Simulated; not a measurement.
**MgSiH2 (singlet): the correlation ladder at distance Si1–H3 = 2.863 Å, 6-31G**

Aim: climb from Hartree-Fock through coupled cluster and multireference methods for MgSiH2 (singlet) at one geometry and basis, and see what each rung misses.

Computed with an electronic-structure code, Gaussian basis. Level: 6-31G, core rule «outside noble gas», up to 10 orbitals frozen.

Plan: UHF; CCSD(T) on RHF; CCSD(T) on UHF; BCCD(T) on RHF; CISD; CCSDT(Q) on RHF; CCSDT(Q) on UHF; CCSDTQ on RHF; CASSCF and MRCISD+Q, 2 electrons in 2 orbitals; CASSCF and NEVPT2, 2 electrons in 2 orbitals; CASSCF and MRCISD+Q, 8 electrons in 10 orbitals; CASSCF and NEVPT2, 8 electrons in 10 orbitals; Full CI.

38 further runs of the same task are left out: 16 for a known fault of the program, 18 that didn't finish, 4 set aside as unsound or not needed. Runs told in other sessions of the task aren't counted.

## 1. The geometry

The geometry derives from a PBE0/def2-TZVP stationary point (not a proven minimum). One bond is set to the value named and the two fragments are kept rigid.

4 atoms, charge 0, spin multiplicity 1.

Atoms are counted from 1 here; the program's logs count them from 0.

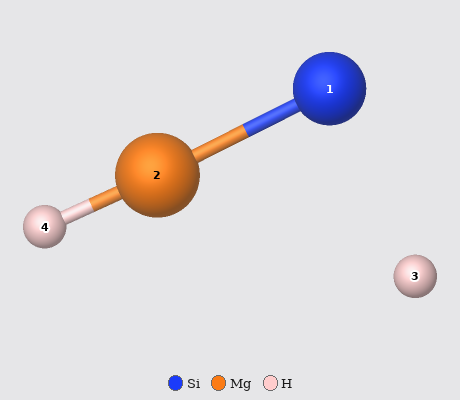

The structure; silicon blue, magnesium orange, hydrogen pink; atoms are numbered from 1 in the order of the file.

In the tables R marks a restricted determinant and U an unrestricted one; 'valence' is the active space of 8 electrons in 10 orbitals; 'pair' is the active space of 2 electrons in 2 orbitals; energies count from the table's Hartree-Fock row.

## 2. UHF

Input file in.yaml:

```yaml
crystal:
  periodic: [false, false, false]
  atoms:
    - {symbol: Si, position_ang: [0.000000, -0.100413, 1.273757]}
    - {symbol: Mg, position_ang: [0.000000, 0.001364, -1.395195]}
    - {symbol: H, position_ang: [0.000000, 2.762573, 1.264614]}
    - {symbol: H, position_ang: [0.000000, 0.002446, -3.113810]}
basis:
  gaussian: {orbitals: 6-31G}
magnetization: {spin_polarized: true, initial_magnetization: 0}
hamiltonian: {xc: hf}
output: {orbitals: {seedname: orbitals}}
```

On the command line:

```bash
> dft run in.yaml --threads 1 --pin off --events-out ev --progress --plain --max-ram 2393MiB
```

What it wrote, cut to the lines that bear on the results:

```text
Functional definition: HF
  name "HF"
  cite "Fock, Z. Phys. 61, 126 (1930) doi:10.1007/BF01340294"
  parent pbe
[...]
336 factors; integrals over basis functions are off by at most 2.4e-4 eV
[...]
mean field -13319.77368315 eV, -489.4926543887 hartree, gradient 4.4e-6 eV, S^2 1.443627; 11 other end points of the search recorded, 0 dependent functions left out
reference -13319.77368315 eV, -489.4926543887 hartree; 14, 14 occupied and 16, 16 virtual orbitals, 336 factors
Total energy: -13319.77368315 eV, -489.4926543887 hartree
```

Wall time 1.1 s (1 thread of Arm Neoverse V1, shared host).

From the report: ⟨S²⟩ of the determinant 1.444 (pure singlet: 0.00). The determinant of HF (⟨S²⟩ 1.44) is far from a pure spin state, so its energy mixes those of several spin states; that is harmless only where they are near-degenerate.

The unrestricted solution breaks the spin symmetry, so the restricted determinant is unstable here.

## 3. CCSD(T) on RHF

in.yaml: that of step 2 with these lines changed.

```diff
@@ -9,4 +9,3 @@
   gaussian: {orbitals: 6-31G}
-magnetization: {spin_polarized: true, initial_magnetization: 0}
-hamiltonian: {xc: hf}
-output: {orbitals: {seedname: orbitals}}
+magnetization: {spin_polarized: false}
+correlation: {method: ccsd_t, electrons: outside_noble_gas}
```

Same command.

What it wrote, cut to the lines that bear on the results:

```text
Functional definition: HF
  name "HF"
  cite "Fock, Z. Phys. 61, 126 (1930) doi:10.1007/BF01340294"
  parent pbe
[...]
336 factors; integrals over basis functions are off by at most 2.4e-4 eV
[...]
mean field -13318.51886088 eV, -489.4465405210 hartree, gradient 3.3e-6 eV, S^2 0.000000; 2 other end points of the search recorded, 0 dependent functions left out; unrestricted orbitals would lower it
[...]
reference -13318.51886088 eV, -489.4465405210 hartree; 4, 4 occupied and 16, 16 virtual orbitals, 336 factors
second order -2.01047996 eV of doubles, -0.00000000 eV of singles
cycle   1  -3.24411475 eV  change    6.8e-4 eV  update   1.9e-3
[...]
cycle  10  -3.24351651 eV  change    4.0e-6 eV  update   3.7e-6
perturbative correction -0.11049032 eV, -0.0040604442 hartree
Total energy: -13321.87286770 eV, -489.5697979984 hartree
```

Run time: 1.4 s. Hardware: 1 thread of Arm Neoverse V1, shared host.

From the report: correlation -3.3540 eV; T1 0.051; largest double amplitude 0.33.

## 4. CCSD(T) on UHF

in.yaml: that of step 3 with these lines changed.

```diff
@@ -9,3 +9,3 @@
   gaussian: {orbitals: 6-31G}
-magnetization: {spin_polarized: false}
+magnetization: {spin_polarized: true, initial_magnetization: 0}
 correlation: {method: ccsd_t, electrons: outside_noble_gas}
```

Same command.

What it wrote, cut to the lines that bear on the results:

```text
Functional definition: HF
  name "HF"
  cite "Fock, Z. Phys. 61, 126 (1930) doi:10.1007/BF01340294"
  parent pbe
[...]
336 factors; integrals over basis functions are off by at most 2.4e-4 eV
[...]
mean field -13319.77368315 eV, -489.4926543887 hartree, gradient 2.0e-6 eV, S^2 1.443626; 30 other end points of the search recorded, 0 dependent functions left out
[...]
reference -13319.77368315 eV, -489.4926543887 hartree; 4, 4 occupied and 16, 16 virtual orbitals, 336 factors
second order -1.10627770 eV of doubles, -0.00000000 eV of singles
cycle   1  -2.00262598 eV  change    9.6e-7 eV  update   7.8e-6
[...]
cycle   7  -2.00259555 eV  change    3.9e-6 eV  update   4.2e-6
perturbative correction -0.08571935 eV, -0.0031501280 hartree
Total energy: -13321.86199805 eV, -489.5693985459 hartree
```

Wall time 8 s (1 thread of Arm Neoverse V1, shared host).

From the report: ⟨S²⟩ of the determinant 1.444 (pure singlet: 0.00); correlation -2.0883 eV; T1 0.096; largest double amplitude 0.29. The determinant of CCSD(T) (⟨S²⟩ 1.44) is far from a pure spin state, so its energy mixes those of several spin states; high orders of coupled cluster remove much of that, low ones don't.

## 5. BCCD(T) on RHF

in.yaml: that of step 4 with these lines changed.

```diff
@@ -9,3 +9,3 @@
   gaussian: {orbitals: 6-31G}
-magnetization: {spin_polarized: true, initial_magnetization: 0}
-correlation: {method: ccsd_t, electrons: outside_noble_gas}
+magnetization: {spin_polarized: false}
+correlation: {method: bccd_t, electrons: outside_noble_gas}
```

Launched as before.

What it wrote, cut to the lines that bear on the results:

```text
Functional definition: HF
  name "HF"
  cite "Fock, Z. Phys. 61, 126 (1930) doi:10.1007/BF01340294"
  parent pbe
[...]
336 factors; integrals over basis functions are off by at most 2.4e-4 eV
[...]
mean field -13318.51886088 eV, -489.4465405210 hartree, gradient 3.3e-6 eV, S^2 0.000000; 2 other end points of the search recorded, 0 dependent functions left out; unrestricted orbitals would lower it
[...]
reference -13318.51886088 eV, -489.4465405210 hartree; 4, 4 occupied and 16, 16 virtual orbitals, 336 factors
second order -2.01047996 eV of doubles, -0.00000000 eV of singles
cycle   1  -3.26020138 eV  change   -1.5e-2 eV  update   6.1e-2
[...]
cycle  12  -3.24835292 eV  change    3.0e-6 eV  update   4.6e-6
perturbative correction -0.09752287 eV, -0.0035838995 hartree
Total energy: -13321.86473668 eV, -489.5694991886 hartree
```

Run time: 1.6 s. Hardware: 1 thread of Arm Neoverse V1, shared host.

From the report: correlation -3.3459 eV; largest double amplitude 0.29.

## 6. CISD

in.yaml: that of step 5 with these lines changed.

```diff
@@ -9,3 +9,2 @@
   gaussian: {orbitals: 6-31G}
-magnetization: {spin_polarized: false}
-correlation: {method: bccd_t, electrons: outside_noble_gas}
+correlation: {active_space: {ras: {orbitals: [4, 0, 16], electrons: 8, max_holes: 2, max_particles: 2}, fixed_orbitals: true}}
```

Launched as before.

What it wrote, cut to the lines that bear on the results:

```text
Functional definition: HF
  name "HF"
  cite "Fock, Z. Phys. 61, 126 (1930) doi:10.1007/BF01340294"
  parent pbe
[...]
336 factors; integrals over basis functions are off by at most 2.4e-4 eV
[...]
mean field -13318.51886088 eV, -489.4465405210 hartree, gradient 3.3e-6 eV, S^2 0.000000; 2 other end points of the search recorded, 0 dependent functions left out
reference -13318.51886088 eV, -489.4465405210 hartree; 14, 14 occupied and 16, 16 virtual orbitals, 336 factors
state -13321.42351399 eV, -489.5532845540 hartree
Total energy: -13321.42351399 eV, -489.5532845540 hartree
```

Run time: 0.51 s. Hardware: 1 thread of Arm Neoverse V1, shared host.

From the report: 3,521 determinants.

## 7. CCSDT(Q) on RHF

in.yaml: that of step 6 with these lines changed.

```diff
@@ -9,2 +9,3 @@
   gaussian: {orbitals: 6-31G}
-correlation: {active_space: {ras: {orbitals: [4, 0, 16], electrons: 8, max_holes: 2, max_particles: 2}, fixed_orbitals: true}}
+magnetization: {spin_polarized: false}
+correlation: {method: ccsdt_q, electrons: outside_noble_gas}
```

Same command.

What it wrote, cut to the lines that bear on the results:

```text
Functional definition: HF
  name "HF"
  cite "Fock, Z. Phys. 61, 126 (1930) doi:10.1007/BF01340294"
  parent pbe
[...]
608 factors; integrals over basis functions are off by at most 1.3e-7 eV
[...]
mean field -13318.51897254 eV, -489.4465446245 hartree, gradient 3.3e-6 eV, S^2 0.000000; 2 other end points of the search recorded, 0 dependent functions left out; unrestricted orbitals would lower it
[...]
reference -13318.51897254 eV, -489.4465446245 hartree; 4, 4 occupied and 16, 16 virtual orbitals, 608 factors
second order -2.01052872 eV of doubles, -0.00000000 eV of singles
cycle   1  -2.60982973 eV  change   -6.0e-1 eV  update   1.3e-1
[...]
cycle  23  -3.37091497 eV  change    1.1e-7 eV  update   4.2e-7
perturbative correction -0.01001314 eV, -0.0003679760 hartree
Total energy: -13321.89990065 eV, -489.5707914409 hartree
```

Wall time 2.3 s (1 thread of Arm Neoverse V1, shared host).

From the report: correlation -3.3809 eV; T1 0.053; largest double amplitude 0.35.

(Continued in part 2 of 3.)
